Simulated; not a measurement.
# HSe+ (singlet): one geometry, many settings at distance Se1–H2 = 1.367 Å

Aim: run HSe+ (singlet) at one geometry under a spread of methods and options, and see what each costs and gives.

Program: an electronic-structure code, Gaussian basis. Level of theory: the settings change from run to run. These are calculated values, not measurements.

19 further runs of the same task are left out: 1 for a mislabelled method, 14 that didn't finish, 4 set aside as unsound or not needed.

**1. The system**

The geometry derives from a PBE0/def2-TZVP stationary point (not a proven minimum). One bond is set to the value named and the two fragments are kept rigid. No spin-orbit coupling is included. The filled d shell of Se may be among the frozen orbitals whatever the setting's name suggests; the logs give the count.

2 atoms, charge 1, spin multiplicity 1.

Atoms are counted from 1 here; the program's logs count them from 0.

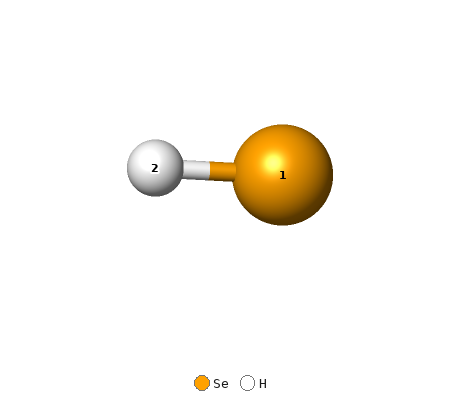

The structure; selenium orange, hydrogen white; atoms are numbered from 1 in the order of the file.

**2. MP2 on UHF/STO-3G**

File in.yaml:

```yaml
crystal:
  periodic: [false, false, false]
  atoms:
    - {symbol: Se, position_ang: [0.000000, 0.000000, 0.000000]}
    - {symbol: H, position_ang: [0.000000, 0.000000, 1.367000]}
basis:
  gaussian: {orbitals: STO-3G}
total_charge: 1
magnetization: {spin_polarized: true, initial_magnetization: 0}
hamiltonian: {pseudopotentials: {relativity: none}}
correlation: {method: mp2, electrons: all}
```

On the command line:

```console
> dft run in.yaml --threads 1 --pin off --events-out ev --progress --plain --max-ram 2393MiB
```

The program printed:

```text
Functional definition: HF
  name "HF"
  cite "Fock, Z. Phys. 61, 126 (1930) doi:10.1007/BF01340294"
  parent pbe
  exchange = exact_x
  correlation = 0
186 factors; integrals over basis functions are off by at most 1.6e-5 eV
mean field evaluation 1: about -64593.1045 eV, gradient 2.7e0 eV
mean field evaluation 2: about -64593.1050 eV, gradient 2.7e0 eV
mean field evaluation 4: about -64593.1638 eV, gradient 1.6e-2 eV
mean field evaluation 8: about -64593.1638 eV, gradient 4.5e-7 eV
mean field evaluation 16: about -64594.7737 eV, gradient 3.7e-6 eV
mean field evaluation 32: about -64594.7731 eV, gradient 6.2e-1 eV
mean field -64594.77374484 eV, -2373.8141512127 hartree, gradient 1.7e-6 eV, S^2 1.000000; 7 other end points of the search recorded, 0 dependent functions left out
reference -64594.77374484 eV, -2373.8141512127 hartree; 17, 17 occupied and 2, 2 virtual orbitals, 186 factors
second order -0.35316746 eV of doubles, -0.00000000 eV of singles
Total energy: -64595.12691230 eV, -2373.8271298776 hartree
```

Wall time 0.18 s (1 thread of Arm Neoverse V1, shared host).

From the report: ⟨S²⟩ of the determinant 1.000 (pure singlet: 0.00). The determinant is far from a pure spin state, so its energy mixes those of several spin states (harmless only where they are near-degenerate, as at dissociation).

**3. BCCD on RHF/STO-3G**

File in.yaml:

```yaml
crystal:
  periodic: [false, false, false]
  atoms:
    - {symbol: Se, position_ang: [0.000000, 0.000000, 0.000000]}
    - {symbol: H, position_ang: [0.000000, 0.000000, 1.367000]}
basis:
  gaussian: {orbitals: STO-3G}
total_charge: 1
magnetization: {spin_polarized: false}
correlation: {method: bccd, electrons: outside_noble_gas, diis_vectors: 12}
accuracy: high
```

Same command.

The program printed (excerpt; [...] marks lines left out):

```text
Functional definition: HF
  name "HF"
  cite "Fock, Z. Phys. 61, 126 (1930) doi:10.1007/BF01340294"
  parent pbe
[...]
209 factors; integrals over basis functions are off by at most 1.6e-8 eV
[...]
mean field -64593.16377958 eV, -2373.7549860807 hartree, gradient 6.3e-9 eV, S^2 0.000000; 2 other end points of the search recorded, 0 dependent functions left out; unrestricted orbitals would lower it
[...]
unrestricted determinant -64594.77376130 eV, -2373.8141518174 hartree, S^2 1.0000
14 core orbitals not correlated: weight in the atoms' cores, before any rotation towards them, 0.999 or more for the frozen orbitals, at most 0.000 for the correlated occupied ones
reference -64593.16377958 eV, -2373.7549860807 hartree; 3, 3 occupied and 2, 2 virtual orbitals, 209 factors
second order -0.54566557 eV of doubles, -0.00000000 eV of singles
cycle   1  -0.73882525 eV  change   -1.9e-1 eV  update   5.1e-2
[...]
cycle  27  -1.22876746 eV  change  -2.0e-10 eV  update  5.3e-12
WARN: these amplitudes may be one of several solutions (largest doubles amplitude 1.00, level shift 0.00 eV)
WARN: the method's energy lies above the unrestricted determinant's, so it is not that of the lowest state
Total energy: -64594.39254704 eV, -2373.8001424519 hartree
```

It took 0.27 s on 1 thread of Arm Neoverse V1, shared host.

From the report: correlation -1.2288 eV; largest double amplitude 1.00. The report flags that the cluster equations may have other roots.

**4. CCSD(T) on UHF/6-31G***

File in.yaml:

```yaml
crystal:
  periodic: [false, false, false]
  atoms:
    - {symbol: Se, position_ang: [0.000000, 0.000000, 0.000000]}
    - {symbol: H, position_ang: [0.000000, 0.000000, 1.367000]}
basis:
  gaussian: {orbitals: "6-31G*"}
total_charge: 1
magnetization: {spin_polarized: true, initial_magnetization: 0}
correlation: {method: ccsd_t, electrons: outside_noble_gas}
accuracy: high
```

Same command.

The program printed (excerpt; [...] marks lines left out):

```text
Functional definition: HF
  name "HF"
  cite "Fock, Z. Phys. 61, 126 (1930) doi:10.1007/BF01340294"
  parent pbe
[...]
546 factors; integrals over basis functions are off by at most 3.9e-9 eV
[...]
mean field -65300.79811168 eV, -2399.7600681334 hartree, gradient 2.0e-8 eV, S^2 1.019221; 8 other end points of the search recorded, 0 dependent functions left out
determinant -65300.79811168 eV, -2399.7600681334 hartree, with singles and doubles -65303.33758857 eV, -2399.8533921879 hartree
determinant -65299.09123430 eV, -2399.6973415469 hartree, with singles and doubles -65302.05176775 eV, -2399.8061391445 hartree
14 core orbitals not correlated: weight in the atoms' cores, before any rotation towards them, 1.000 or more for the frozen orbitals, at most 0.000 for the correlated occupied ones
reference -65300.79811168 eV, -2399.7600681334 hartree; 3, 3 occupied and 20, 20 virtual orbitals, 546 factors
second order -1.80737549 eV of doubles, -0.00000000 eV of singles
cycle   1  -2.53968871 eV  change   -4.0e-2 eV  update   1.0e-2
[...]
cycle  21  -2.55287431 eV  change  -1.8e-10 eV  update  1.3e-10
perturbative correction -0.17655582 eV, -0.0064883068 hartree
WARN: the results are in doubt because among natural orbitals full CI differs from the method by +1.106 eV
Total energy: -65303.52754181 eV, -2399.8603728407 hartree
In doubt: among natural orbitals full CI differs from the method by +1.106 eV
```

It took 2.2 s on 1 thread of Arm Neoverse V1, shared host.

From the report: ⟨S²⟩ of the determinant 1.019 (pure singlet: 0.00); correlation -2.7294 eV; T1 0.008; largest double amplitude 0.35. The determinant is far from a pure spin state, so its energy mixes those of several spin states (harmless only where they are near-degenerate, as at dissociation). The program marks this result as in doubt; its last lines say why.

**5. BCCD(T) on UHF/pcseg-2**

File in.yaml:

```yaml
crystal:
  periodic: [false, false, false]
  atoms:
    - {symbol: Se, position_ang: [0.000000, 0.000000, 0.000000]}
    - {symbol: H, position_ang: [0.000000, 0.000000, 1.367000]}
basis:
  gaussian: {orbitals: pcseg-2}
total_charge: 1
magnetization: {spin_polarized: true, initial_magnetization: 0}
correlation: {method: bccd_t, electrons: outside_noble_gas}
output: {forces: true}
```

The command is unchanged.

The program printed (excerpt; [...] marks lines left out):

```text
Functional definition: HF
  name "HF"
  cite "Fock, Z. Phys. 61, 126 (1930) doi:10.1007/BF01340294"
  parent pbe
[...]
370 factors; integrals over basis functions are off by at most 1.0e-3 eV
[...]
mean field -65309.62539894 eV, -2400.0844649569 hartree, gradient 5.2e-6 eV, S^2 1.024998; 9 other end points of the search recorded, 0 dependent functions left out
14 core orbitals not correlated: weight in the atoms' cores, before any rotation towards them, 1.000 or more for the frozen orbitals, at most 0.000 for the correlated occupied ones
reference -65309.62539894 eV, -2400.0844649569 hartree; 3, 3 occupied and 40, 40 virtual orbitals, 370 factors
second order -2.64255361 eV of doubles, -0.00000000 eV of singles
cycle   1  -3.09851284 eV  change   -4.6e-1 eV  update   5.1e-2
[...]
cycle  12  -3.38549717 eV  change   -3.0e-7 eV  update   1.3e-6
perturbative correction -0.19113731 eV, -0.0070241667 hartree
WARN: the results are in doubt because among natural orbitals full CI differs from the method by +0.765 eV
[...]
Total energy: -65313.20203342 eV, -2400.2159038498 hartree
Atom 0 at     0.000000     0.000000     0.000000 Å, force     0.000000    -0.000000    -3.352776 eV/Å
Atom 1 at     0.000000     0.000000     1.367000 Å, force    -0.000000     0.000000     3.352776 eV/Å
Dipole moment:     0.000000     0.000000     0.206484 e Å
In doubt: among natural orbitals full CI differs from the method by +0.765 eV
```

It took 5 s on 1 thread of Arm Neoverse V1, shared host.

From the report: ⟨S²⟩ of the determinant 1.025 (pure singlet: 0.00); correlation -3.5766 eV; largest double amplitude 0.27. The determinant is far from a pure spin state, so its energy mixes those of several spin states (harmless only where they are near-degenerate, as at dissociation). Mind the lines of doubt at the end of the log.

**6. MP2 on UHF/x2c-TZVPPall**

File in.yaml:

```yaml
crystal:
  periodic: [false, false, false]
  atoms:
    - {symbol: Se, position_ang: [0.000000, 0.000000, 0.000000]}
    - {symbol: H, position_ang: [0.000000, 0.000000, 1.367000]}
basis:
  gaussian: {orbitals: x2c-TZVPPall, point_charges: [{charge: -1.00, position_ang: [4.659, 0.592, 0.998]}]}
total_charge: 1
magnetization: {spin_polarized: true, initial_magnetization: 0}
correlation: {method: mp2, electrons: outside_noble_gas}
```

The command is unchanged.

The program printed (excerpt; [...] marks lines left out):

```text
Functional definition: HF
  name "HF"
  cite "Fock, Z. Phys. 61, 126 (1930) doi:10.1007/BF01340294"
  parent pbe
[...]
399 factors; integrals over basis functions are off by at most 8.0e-4 eV
[...]
mean field -66081.05889698 eV, -2428.4341231136 hartree, gradient 5.4e-9 eV, S^2 1.022436; 7 other end points of the search recorded, 0 dependent functions left out
14 core orbitals not correlated: weight in the atoms' cores, before any rotation towards them, 1.000 or more for the frozen orbitals, at most 0.000 for the correlated occupied ones
reference -66081.05889698 eV, -2428.4341231136 hartree; 3, 3 occupied and 45, 45 virtual orbitals, 399 factors
second order -2.67950514 eV of doubles, -0.00000000 eV of singles
Total energy: -66083.73840212 eV, -2428.5325931111 hartree
Relativity: scalar
```

Run time: 2.4 s. Hardware: 1 thread of Arm Neoverse V1, shared host.

From the report: ⟨S²⟩ of the determinant 1.022 (pure singlet: 0.00). The determinant is far from a pure spin state, so its energy mixes those of several spin states (harmless only where they are near-degenerate, as at dissociation).

**7. NEVPT2(2,3)/def2-TZVP**

File in.yaml:

```yaml
crystal:
  periodic: [false, false, false]
  atoms:
    - {symbol: Se, position_ang: [0.000000, 0.000000, 0.000000]}
    - {symbol: H, position_ang: [0.000000, 0.000000, 1.367000]}
basis:
  gaussian: {orbitals: def2-TZVP}
total_charge: 1
correlation: {method: sc_nevpt2, electrons: outside_noble_gas, active_space: {window: {electrons: 2, orbitals: 3}}}
accuracy: high
```

Launched as before.

The program printed:

```text
Functional definition: HF
  name "HF"
  cite "Fock, Z. Phys. 61, 126 (1930) doi:10.1007/BF01340294"
  parent pbe
  exchange = exact_x
  correlation = 0
653 factors; integrals over basis functions are off by at most 4.1e-9 eV
mean field evaluation 1: about -65307.1841 eV, gradient 1.0e1 eV
mean field evaluation 2: about -65307.2045 eV, gradient 1.0e1 eV
mean field evaluation 4: about -65307.4201 eV, gradient 9.8e-1 eV
mean field evaluation 8: about -65307.4230 eV, gradient 1.5e-3 eV
mean field evaluation 16: about -65306.8457 eV, gradient 1.3e1 eV
mean field -65307.42295207 eV, -2400.0035265275 hartree, gradient 1.6e-8 eV, S^2 0.000000; 2 other end points of the search recorded, 0 dependent functions left out; unrestricted orbitals would lower it
reference -65307.42295207 eV, -2400.0035265275 hartree; 17, 17 occupied and 37, 37 virtual orbitals, 653 factors
state -65308.25750937 eV, -2400.0341959425 hartree
state -65308.25750937 eV, -2400.0341959425 hartree; corrected -65311.26966923 eV, -2400.1448907758 hartree
Total energy: -65311.26966923 eV, -2400.1448907758 hartree
```

Wall time 1.9 s (1 thread of Arm Neoverse V1, shared host).

From the report: 3 determinants; active occupations 1.13, 0.86, 0.01.

**8. The runs in one table**

 † marks a result that the program doubts.

| level | correlated | functions | energy (eV) | time |
| --- | --- | --- | --- | --- |
| MP2 on UHF/STO-3G | all | 19 | -64595.1269 | 0.18 s |
| BCCD on RHF/STO-3G † | outside noble gas | 19 | -64594.3925 | 0.27 s |
| CCSD(T) on UHF/6-31G* † | outside noble gas | 37 | -65303.5275 | 2.2 s |
| BCCD(T) on UHF/pcseg-2 † | outside noble gas | 57 | -65313.2020 | 5 s |
| MP2 on UHF/x2c-TZVPPall (beside a point charge) | outside noble gas | 62 | -66083.7384 | 2.4 s |
| NEVPT2(2,3)/def2-TZVP | outside noble gas | 54 | -65311.2697 | 1.9 s |

**9. What came out**

| quantity | value |
| --- | --- |
| runs | 6 |
| quickest | MP2 on UHF/STO-3G, 0.18 s |
| slowest | BCCD(T) on UHF/pcseg-2 †, 5 s |

**Reading.** Total energies in different bases, with other cores or another treatment of relativity can't be set against each other. BCCD(T) on UHF/pcseg-2 † took 28 times as long as MP2 on UHF/STO-3G; the jobs differ in more than the method.
